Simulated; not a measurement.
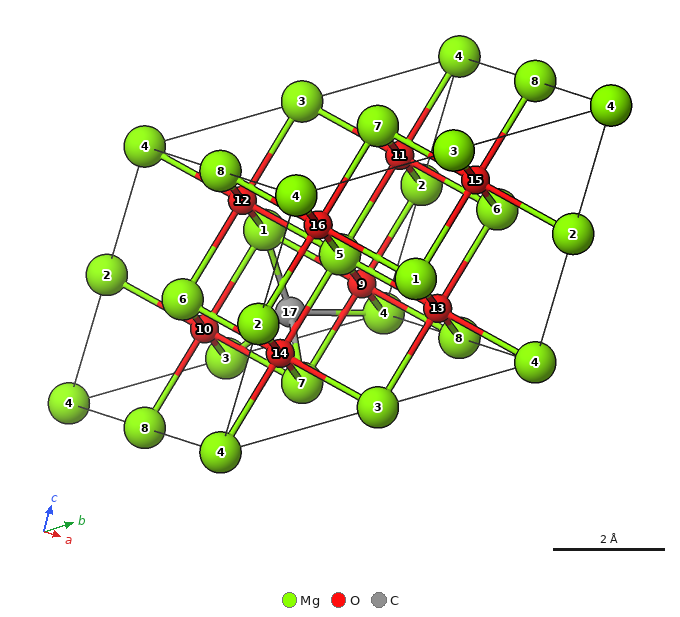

Fig. 1: The starting structure (ball-and-stick view of the cell of the calculation, seen slightly off an axis; atoms are numbered from 1 in the order of the input). An atom can appear more than once, as a periodic image.

## Geometry relaxation, with input and output: Mg8CO8 (part 1 of 2)

Mg8CO8 (defect cell, 17 atoms in the cell), computed with DFT PBEsol, scalar-relativistic, plane waves, PAW, no spin polarisation.

The structure derives from a Materials Project entry. It belongs to a series of runs on one base structure; here: C interstitial, charge +0, atoms relaxed. Figures and captions count atoms from 1; the log counts them from 0 in places.

### Input
```yaml
crystal:
  lattice:
    - [-4.2140464022, 0.0, 4.2140464022]
    - [-4.2140464022, -4.2140464022, 0.0]
    - [0.0, -4.2140464022, 4.2140464022]
  atoms:
    - { symbol: Mg, position: [0.0, 0.5, 0.5] }
    - { symbol: Mg, position: [0.0, 0.0, 0.5] }
    - { symbol: Mg, position: [0.0, 0.5, 0.0] }
    - { symbol: Mg, position: [0.0, 0.0, 0.0] }
    - { symbol: Mg, position: [0.5, 0.5, 0.5] }
    - { symbol: Mg, position: [0.5, 0.0, 0.5] }
    - { symbol: Mg, position: [0.5, 0.5, 0.0] }
    - { symbol: Mg, position: [0.5, 0.0, 0.0] }
    - { symbol: O, position: [0.25, 0.75, 0.25] }
    - { symbol: O, position: [0.25, 0.25, 0.25] }
    - { symbol: O, position: [0.25, 0.75, 0.75] }
    - { symbol: O, position: [0.25, 0.25, 0.75] }
    - { symbol: O, position: [0.75, 0.75, 0.25] }
    - { symbol: O, position: [0.75, 0.25, 0.25] }
    - { symbol: O, position: [0.75, 0.75, 0.75] }
    - { symbol: O, position: [0.75, 0.25, 0.75] }
    - { symbol: C, position: [0.093246925, 0.6213204595, 0.1552844691] }
basis:
  ecutwfc: 420
  xc_grid: 2
kpoints:
  mp_grid: { grid: [2, 2, 2], shift: [0.0, 0.0, 0.0] }
hamiltonian:
  xc: pbesol
scf:
  occupations: { method: gaussian, width: 0.02 }
output:
  forces: true
  stress: false
  eigenvalues: true
relax:
  adjacent_minimum: "off"
  f_tol: 0.02
  max_steps: 60
```

Run on 4 threads of Intel Xeon @ 2.90GHz (Ice Lake), 32 GiB of memory available, shared host.

Run as:
```bash
dft run input.yaml --threads 4 --pin off --max-ram 10240MiB --backend cpu --events-out ev --progress --plain --runs-dir out
```

### Log
```
Engine: dft, x86_64-unknown-linux-gnu
Pseudopotentials: kind: paw
Pseudopotential: Mg, paw, valence charge 10, recommended cutoff 420 eV (normal), Mg.paw
Pseudopotential: O, paw, valence charge 6, recommended cutoff 420 eV (normal), O.paw
Pseudopotential: C, paw, valence charge 4, recommended cutoff 420 eV (normal), C.paw
Functional definition: PBEsol
  exchange = pbesol_x
  correlation = pbesol_c
Crystal: 17 atoms, lattice volume = 149.668 Å³
Basis set: ecut = 420 eV, 2891 PW (Γ), exchange–correlation on 80×80×80 points (8 copies of the dense FFT grid, shifted against one another)
Bands: 83, of which v1, the nominal top of the filled ones, is band 66 counted from 1 (65 counted from 0)
Symmetry: 1 space group operations
Space group: P1 (ITA 1), of the structure as read, at distance tolerance 5.3e-5 Å
k-points: 8
Non-local potential: Mg, projectors of the file, l = 0: 3, l = 1: 2, l = 2: 1
Non-local potential: O, projectors of the file, l = 0: 2, l = 1: 2, l = 2: 1
Non-local potential: C, projectors of the file, l = 0: 2, l = 1: 2, l = 2: 1
PAW form: soft (Blöchl's): semilocal exchange-correlation on the pseudo side does not see the compensation charge
PAW frozen core: Mg, regenerated for the run's functional, and the local potential with it (the file was generated under x = pbe(κ = 0.804, μ = 0.2195149727645171), c = pbe(β = 0.06672455060314922))
PAW frozen core: O, regenerated for the run's functional, and the local potential with it (the file was generated under x = pbe(κ = 0.804, μ = 0.2195149727645171), c = pbe(β = 0.06672455060314922))
PAW frozen core: C, regenerated for the run's functional, and the local potential with it (the file was generated under x = pbe(κ = 0.804, μ = 0.2195149727645171), c = pbe(β = 0.06672455060314922))
PAW one-centre angular grid: Mg, 110 points (default); XC on 64 Gauss nodes
PAW one-centre angular grid: O, 110 points (default); XC on 64 Gauss nodes
PAW one-centre angular grid: C, 110 points (default); XC on 64 Gauss nodes
Initial density: superposition of atomic densities (neutral atoms: chi_scale 0, normalization atom), corrected by the library's trained network
Initial wavefunctions: pseudopotential atomic-orbital guess
Functional: x = pbesol(κ = 0.804, μ = 0.12345679012345678), c = pbesol(β = 0.046)
SCF iter   1: F=—  HF=-20037.361828 eV  |F-HF|=—  |Δ(HF+E_count)|=         —  Δρ=2.36e-2  dr2=1.35e0  ethr=1.77e-3  ⟨swp⟩=6.0  Hψ=2662  notcnv=0
preconditioner: auto → Resta (q_TF=auto, 2.672 Å⁻¹)  ε∞=3.7  [insulator: Δε(μ)=0.037 eV  Ē_g=15.198 eV  σ=0.020 eV  W_gap=0.81  n_scr=58 (ndim 8)  ℏωp=25.0 eV  f_vac=0.000  D(μ)=6.94/eV (n_scr^D=58)  ε∞_Penn≈3.7]
SCF iter   2: F=—  HF=-20037.104646 eV  |F-HF|=—  |Δ(HF+E_count)|=   2.57e-1  Δρ=1.17e-2  dr2=3.46e-1  ethr=1.02e-3  ⟨swp⟩=2.0  Hψ=813  notcnv=0  defer=98
SCF iter   3: F=—  HF=-20037.059702 eV  |F-HF|=—  |Δ(HF+E_count)|=   4.49e-2  Δρ=6.75e-3  dr2=3.91e-2  ethr=2.62e-4  ⟨swp⟩=2.1  Hψ=812  notcnv=0  defer=99
SCF iter   4: F=—  HF=-20037.051897 eV  |F-HF|=—  |Δ(HF+E_count)|=   7.81e-3  Δρ=2.91e-3  dr2=8.32e-3  ethr=2.96e-5  ⟨swp⟩=2.2  Hψ=836  notcnv=0  defer=89
SCF iter   5: F=—  HF=-20037.050088 eV  |F-HF|=—  |Δ(HF+E_count)|=   1.81e-3  Δρ=7.76e-4  dr2=5.80e-4  ethr=6.30e-6  ⟨swp⟩=2.0  Hψ=877  notcnv=0  defer=89
SCF iter   6: F=—  HF=-20037.050012 eV  |F-HF|=—  |Δ(HF+E_count)|=   7.68e-5  Δρ=2.81e-4  dr2=9.89e-5  ethr=4.39e-7  ⟨swp⟩=2.0  Hψ=783  notcnv=0  defer=89
SCF iter   7: F=-20037.049989 eV  HF=-20037.049993 eV  |F-HF|=3.32e-6  |Δ(HF+E_count)|=   1.88e-5  Δρ=6.32e-5  dr2=5.52e-6  ethr=7.58e-9  ⟨swp⟩=8.5  Hψ=3351  notcnv=0
SCF 1 converged in 7 iterations: F = -20037.049989 eV  dr2 = 5.52e-6
  greatest PAW one-centre occupation: 1.001 electrons in one spin orbital (limit 2), on the Mg atom at site 0 (counted from 0), in its partial waves of l = 1
relax step   1: F+E_penalty+E_count = -20037.04998938 eV  Δ(F+E_penalty+E_count) = +0.000e0 eV  max|allowed force component| = 6.398e0 eV/Å  Δτ_max = 0.0000 Å  (7 SCF iters, dr2 threshold 1.00e-5 eV, accepted)
Initial density: handed on by an earlier stage of this run
Initial wavefunctions: those handed on with the density
iter 1 solved again at ethr=2.79e-4 eV; its pass at ethr=3.10e-3 eV (dr2=3.68e-1 eV) is discarded
SCF iter   1: F=—  HF=-20039.865907 eV  |F-HF|=—  |Δ(HF+E_count)|=         —  Δρ=2.03e-2  dr2=3.69e-1  ethr=2.79e-4  ⟨swp⟩=1.0  Hψ=2240  notcnv=0  defer=99
preconditioner: auto → Resta (q_TF=auto, 2.672 Å⁻¹)  ε∞=3.7  [insulator: Δε(μ)=0.228 eV  Ē_g=15.279 eV  σ=0.020 eV  W_gap=1.00  n_scr=58 (ndim 8)  ℏωp=25.0 eV  f_vac=0.000  D(μ)=0.00/eV (n_scr^D=0)  ε∞_Penn≈3.7]
SCF iter   2: F=—  HF=-20039.799322 eV  |F-HF|=—  |Δ(HF+E_count)|=   6.66e-2  Δρ=9.24e-3  dr2=8.12e-2  ethr=2.79e-4  ⟨swp⟩=2.0  Hψ=681  notcnv=0  defer=99
SCF iter   3: F=—  HF=-20039.784481 eV  |F-HF|=—  |Δ(HF+E_count)|=   1.48e-2  Δρ=4.56e-3  dr2=1.61e-2  ethr=6.15e-5  ⟨swp⟩=2.2  Hψ=812  notcnv=0  defer=99
SCF iter   4: F=—  HF=-20039.785745 eV  |F-HF|=—  |Δ(HF+E_count)|=   1.26e-3  Δρ=4.17e-3  dr2=1.52e-2  ethr=1.22e-5  ⟨swp⟩=2.0  Hψ=1011  notcnv=0  defer=99
SCF iter   5: F=—  HF=-20039.783523 eV  |F-HF|=—  |Δ(HF+E_count)|=   2.22e-3  Δρ=2.57e-3  dr2=5.82e-3  ethr=1.15e-5  ⟨swp⟩=1.4  Hψ=568  notcnv=0  defer=99
SCF iter   6: F=—  HF=-20039.782601 eV  |F-HF|=—  |Δ(HF+E_count)|=   9.22e-4  Δρ=2.96e-4  dr2=1.03e-4  ethr=4.41e-6  ⟨swp⟩=2.0  Hψ=574  notcnv=0  defer=99
SCF iter   7: F=—  HF=-20039.782597 eV  |F-HF|=—  |Δ(HF+E_count)|=   4.61e-6  Δρ=3.17e-4  dr2=8.57e-5  ethr=7.58e-8  ⟨swp⟩=9.0  Hψ=2918  notcnv=0
SCF iter   8: F=—  HF=-20039.782588 eV  |F-HF|=—  |Δ(HF+E_count)|=   8.79e-6  Δρ=1.01e-4  dr2=8.34e-6  ethr=6.49e-8  ⟨swp⟩=4.0  Hψ=1895  notcnv=0
SCF iter   9: F=-20039.782587 eV  HF=-20039.782587 eV  |F-HF|=6.47e-8  |Δ(HF+E_count)|=   1.04e-6  Δρ=5.94e-6  dr2=9.20e-8  ethr=6.32e-9  ⟨swp⟩=3.9  Hψ=1721  notcnv=0
SCF 2 converged in 9 iterations: F = -20039.782587 eV  dr2 = 9.20e-8
  greatest PAW one-centre occupation: 1.000 electrons in one spin orbital (limit 2), on the Mg atom at site 0 (counted from 0), in its partial waves of l = 1
relax step   2: F+E_penalty+E_count = -20039.78258667 eV  Δ(F+E_penalty+E_count) = -2.733e0 eV  max|allowed force component| = 3.982e0 eV/Å  Δτ_max = 0.1484 Å  (9 SCF iters, dr2 threshold 1.00e-4 eV, accepted)
[... from here on the SCF iterations and repeated set-up lines of each step are left out, up to the last step ...]
SCF 3 converged in 6 iterations: F = -20041.639116 eV  dr2 = 1.87e-6
relax step   3: F+E_penalty+E_count = -20041.63911640 eV  Δ(F+E_penalty+E_count) = -1.857e0 eV  max|allowed force component| = 1.681e0 eV/Å  Δτ_max = 0.1963 Å  (6 SCF iters, dr2 threshold 1.00e-4 eV, accepted)
SCF 4 converged in 6 iterations: F = -20042.143920 eV  dr2 = 9.76e-7
relax step   4: F+E_penalty+E_count = -20042.14391961 eV  Δ(F+E_penalty+E_count) = -5.048e-1 eV  max|allowed force component| = 1.360e0 eV/Å  Δτ_max = 0.1564 Å  (6 SCF iters, dr2 threshold 1.00e-4 eV, accepted)
SCF 5 converged in 6 iterations: F = -20042.614089 eV  dr2 = 9.63e-7
relax step   5: F+E_penalty+E_count = -20042.61408909 eV  Δ(F+E_penalty+E_count) = -4.702e-1 eV  max|allowed force component| = 7.264e-1 eV/Å  Δτ_max = 0.1833 Å  (6 SCF iters, dr2 threshold 1.00e-4 eV, accepted)
SCF 6 converged in 6 iterations: F = -20042.834982 eV  dr2 = 1.41e-6
relax step   6: F+E_penalty+E_count = -20042.83498191 eV  Δ(F+E_penalty+E_count) = -2.209e-1 eV  max|allowed force component| = 9.492e-1 eV/Å  Δτ_max = 0.1566 Å  (6 SCF iters, dr2 threshold 1.00e-4 eV, accepted)
SCF 7 converged in 8 iterations: F = -20042.976654 eV  dr2 = 4.10e-7
relax step   7: F+E_penalty+E_count = -20042.97665444 eV  Δ(F+E_penalty+E_count) = -1.417e-1 eV  max|allowed force component| = 9.331e-1 eV/Å  Δτ_max = 0.1817 Å  (8 SCF iters, dr2 threshold 1.00e-4 eV, accepted)
SCF 8 converged in 8 iterations: F = -20043.186732 eV  dr2 = 8.78e-6
relax step   8: F+E_penalty+E_count = -20043.18673226 eV  Δ(F+E_penalty+E_count) = -2.101e-1 eV  max|allowed force component| = 1.754e0 eV/Å  Δτ_max = 0.0883 Å  (8 SCF iters, dr2 threshold 1.00e-4 eV, accepted)
SCF 9 converged in 9 iterations: F = -20043.730397 eV  dr2 = 2.71e-6
relax step   9: F+E_penalty+E_count = -20043.73039702 eV  Δ(F+E_penalty+E_count) = -5.437e-1 eV  max|allowed force component| = 1.207e0 eV/Å  Δτ_max = 0.2000 Å  (9 SCF iters, dr2 threshold 1.00e-4 eV, accepted)
SCF 10 converged in 8 iterations: F = -20044.068403 eV  dr2 = 3.94e-6
relax step  10: F+E_penalty+E_count = -20044.06840296 eV  Δ(F+E_penalty+E_count) = -3.380e-1 eV  max|allowed force component| = 7.316e-1 eV/Å  Δτ_max = 0.1951 Å  (8 SCF iters, dr2 threshold 1.00e-4 eV, accepted)
SCF 11 converged in 6 iterations: F = -20044.167103 eV  dr2 = 3.92e-6
relax step  11: F+E_penalty+E_count = -20044.16710287 eV  Δ(F+E_penalty+E_count) = -9.870e-2 eV  max|allowed force component| = 6.026e-1 eV/Å  Δτ_max = 0.1956 Å  (6 SCF iters, dr2 threshold 1.00e-4 eV, accepted)
SCF 12 converged in 7 iterations: F = -20044.213951 eV  dr2 = 5.58e-6
relax step  12: F+E_penalty+E_count = -20044.21395078 eV  Δ(F+E_penalty+E_count) = -4.685e-2 eV  max|allowed force component| = 1.842e0 eV/Å  Δτ_max = 0.1719 Å  (7 SCF iters, dr2 threshold 1.00e-4 eV, accepted)
SCF 13 converged in 9 iterations: F = -20044.340803 eV  dr2 = 9.30e-6
relax step  13: F+E_penalty+E_count = -20044.34080274 eV  Δ(F+E_penalty+E_count) = -1.269e-1 eV  max|allowed force component| = 2.440e-1 eV/Å  Δτ_max = 0.1505 Å  (9 SCF iters, dr2 threshold 1.00e-4 eV, accepted)
SCF 14 converged in 8 iterations: F = -20044.346152 eV  dr2 = 8.20e-7
relax step  14: F+E_penalty+E_count = -20044.34615235 eV  Δ(F+E_penalty+E_count) = -5.350e-3 eV  max|allowed force component| = 7.705e-2 eV/Å  Δτ_max = 0.0172 Å  (8 SCF iters, dr2 threshold 3.72e-6 eV, accepted)
SCF 15 converged in 9 iterations: F = -20044.347859 eV  dr2 = 8.73e-8
relax step  15: F+E_penalty+E_count = -20044.34785939 eV  Δ(F+E_penalty+E_count) = -1.707e-3 eV  max|allowed force component| = 5.015e-2 eV/Å  Δτ_max = 0.0159 Å  (9 SCF iters, accepted)
SCF 16 converged in 7 iterations: F = -20044.346154 eV  dr2 = 2.63e-8
relax step  16: F+E_penalty+E_count = -20044.34615434 eV  Δ(F+E_penalty+E_count) = +1.705e-3 eV  max|allowed force component| = 2.501e-1 eV/Å  Δτ_max = 0.0654 Å  (7 SCF iters, rejected (line search))
SCF 17 converged in 8 iterations: F = -20044.353010 eV  dr2 = 1.02e-8
relax step  17: F+E_penalty+E_count = -20044.35301014 eV  Δ(F+E_penalty+E_count) = -5.151e-3 eV  max|allowed force component| = 6.661e-2 eV/Å  Δτ_max = 0.0327 Å  (8 SCF iters, accepted)
SCF 18 converged in 6 iterations: F = -20044.314913 eV  dr2 = 2.61e-7
relax step  18: F+E_penalty+E_count = -20044.31491264 eV  Δ(F+E_penalty+E_count) = +3.810e-2 eV  max|allowed force component| = 3.901e-1 eV/Å  Δτ_max = 0.0986 Å  (6 SCF iters, dr2 threshold 1.88e-6 eV, rejected (line search))
SCF 19 converged in 7 iterations: F = -20044.353995 eV  dr2 = 2.99e-8
relax step  19: F+E_penalty+E_count = -20044.35399548 eV  Δ(F+E_penalty+E_count) = -9.853e-4 eV  max|allowed force component| = 3.882e-2 eV/Å  Δτ_max = 0.0243 Å  (7 SCF iters, accepted)
SCF 20 converged in 6 iterations: F = -20044.354388 eV  dr2 = 1.04e-8
relax step  20: F+E_penalty+E_count = -20044.35438842 eV  Δ(F+E_penalty+E_count) = -3.929e-4 eV  max|allowed force component| = 9.579e-3 eV/Å  Δτ_max = 0.0109 Å  (6 SCF iters, dr2 threshold 5.12e-7 eV, accepted)
iter 1 solved again at ethr=8.96e-12 eV; its pass at ethr=3.10e-3 eV (dr2=1.18e-8 eV) is discarded
SCF iter   1: F=—  HF=-20044.354367 eV  |F-HF|=—  |Δ(HF+E_count)|=         —  Δρ=2.70e-6  dr2=1.17e-8  ethr=8.96e-12  ⟨swp⟩=2.0  Hψ=1992  notcnv=0
preconditioner: auto → Resta (q_TF=auto, 2.672 Å⁻¹)  ε∞=3.5  [insulator: Δε(μ)=0.080 eV  Ē_g=15.782 eV  σ=0.020 eV  W_gap=1.00  n_scr=58 (ndim 8)  ℏωp=25.0 eV  f_vac=0.000  D(μ)=0.59/eV (n_scr^D=0)  ε∞_Penn≈3.5]
iter 2 did not close the SCF: its close was put off for the readings that it lacked (scf_convergence_deferred on its scf_iter line)
SCF iter   2: F=-20044.354388 eV  HF=-20044.354388 eV  |F-HF|=3.46e-9  |Δ(HF+E_count)|=   2.17e-5  Δρ=1.53e-6  dr2=5.65e-9  ethr=8.90e-12  ⟨swp⟩=2.0  Hψ=1112  notcnv=0
iter 3 did not close the SCF: its close was put off for the readings that it lacked (scf_convergence_deferred on its scf_iter line)
SCF iter   3: F=-20044.354388 eV  HF=-20044.354388 eV  |F-HF|=1.35e-9  |Δ(HF+E_count)|=  8.66e-10  Δρ=8.00e-7  dr2=2.13e-9  ethr=4.28e-12  ⟨swp⟩=2.0  Hψ=1024  notcnv=0
iter 4 did not close the SCF: its close was put off for the readings that it lacked (scf_convergence_deferred on its scf_iter line)
SCF iter   4: F=-20044.354388 eV  HF=-20044.354388 eV  |F-HF|=7.28e-12  |Δ(HF+E_count)|=  6.40e-10  Δρ=3.54e-7  dr2=8.66e-11  ethr=1.62e-12  ⟨swp⟩=2.0  Hψ=973  notcnv=0
iter 5 did not close the SCF: its close was put off for the readings that it lacked (scf_convergence_deferred on its scf_iter line)
SCF iter   5: F=-20044.354388 eV  HF=-20044.354388 eV  |F-HF|=7.28e-12  |Δ(HF+E_count)|=  3.64e-12  Δρ=2.20e-7  dr2=2.97e-11  ethr=1.00e-12  ⟨swp⟩=1.0  Hψ=581  notcnv=0
SCF iter   6: F=-20044.354388 eV  HF=-20044.354388 eV  |F-HF|=3.64e-12  |Δ(HF+E_count)|=  1.46e-11  Δρ=1.17e-7  dr2=8.21e-12  ethr=1.00e-12  ⟨swp⟩=1.0  Hψ=1277  notcnv=0
SCF 21 converged in 6 iterations: F = -20044.354388 eV  dr2 = 8.21e-12
relax step  21: F+E_penalty+E_count = -20044.35438842 eV  Δ(F+E_penalty+E_count) = -3.060e-9 eV  max|allowed force component| = 9.593e-3 eV/Å  Δτ_max = 0.0000 Å  (6 SCF iters, accepted)
```

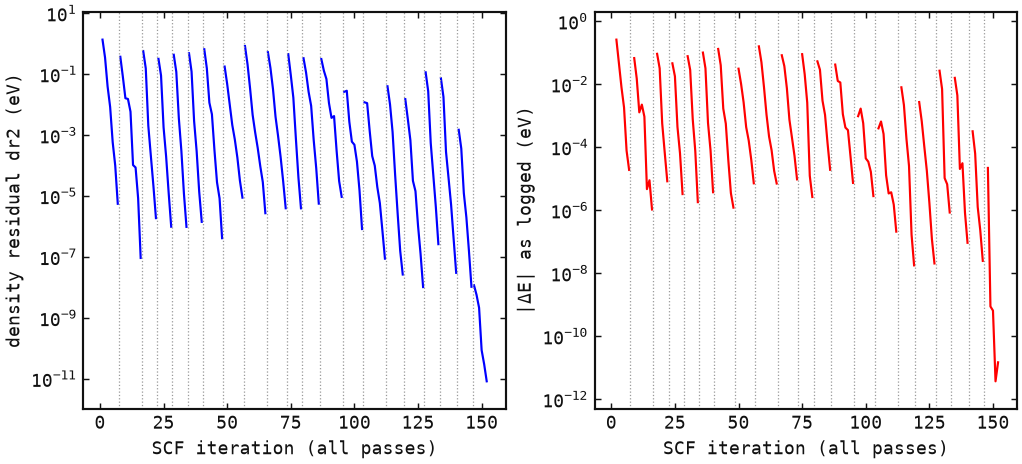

Fig. 2: Convergence of the self-consistent field: density residual dr2 and size of the energy change against the SCF iteration. The dotted lines part the SCF passes of the relaxation: geometry steps, rejected trials and re-solves on a re-selected basis. The 21 passes take 6 to 9 iterations each, 152 in all.

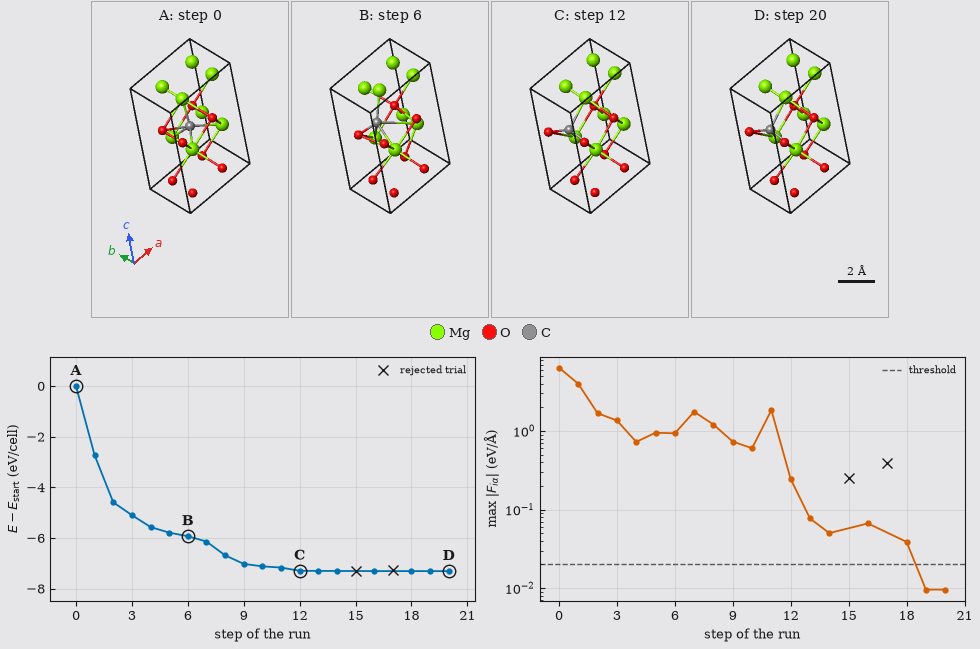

Fig. 3: Frames of the relaxation (ball-and-stick view of the cell of the calculation (origin shifted), seen slightly off an axis) above the curves, on which the letters mark them (the first geometry is step 0 here and step 1 in the log).

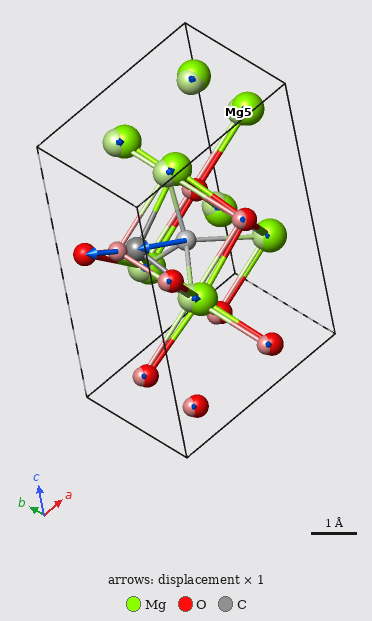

Fig. 4: Start (faint) and end (solid) with the displacements as blue arrows, at true length (ball-and-stick view of the cell of the calculation (origin shifted), seen slightly off an axis). The atom that moves furthest is C17 (1.19 Å). By element the largest moves are C 1.19 Å, O 0.80 Å, Mg 0.21 Å. The cell stays as it was. Distances before and after: Mg7–C17 1.982 → 3.262 Å, Mg2–O13 3.649 → 2.660 Å, Mg8–C17 3.414 → 2.430 Å, Mg6–C17 3.348 → 2.430 Å. New bonds form: Mg5–C17 (3.32 → 2.43 Å), Mg6–C17 (3.35 → 2.43 Å), Mg8–C17 (3.41 → 2.43 Å). Bonds break: Mg1–O13 (2.11 → 2.85 Å), Mg3–O13 (2.11 → 2.85 Å), Mg4–O13 (2.11 → 2.85 Å), Mg7–C17 (1.98 → 3.26 Å). Among the angles that change: Mg4–C17–O13 73.2° → 117.6°, O12–Mg1–C17 129.1° → 173.0°, Mg3–C17–O13 74.3° → 117.6°. Over 20 geometry steps the energy falls by 7.304 eV per cell of the calculation. The largest force component goes from 6.4 to 0.0096 eV/Å. The line search rejected the trial steps at points 15, 17 (counted from 0) and went back. (Atoms are counted from 1 in the order of the input.)

The PBEsol relaxation behind this (17 atoms in its input) took 34 s of wall time on 4 threads of Intel Xeon Platinum 8375C (Ice Lake). The machine was shared, and the program was a development build.
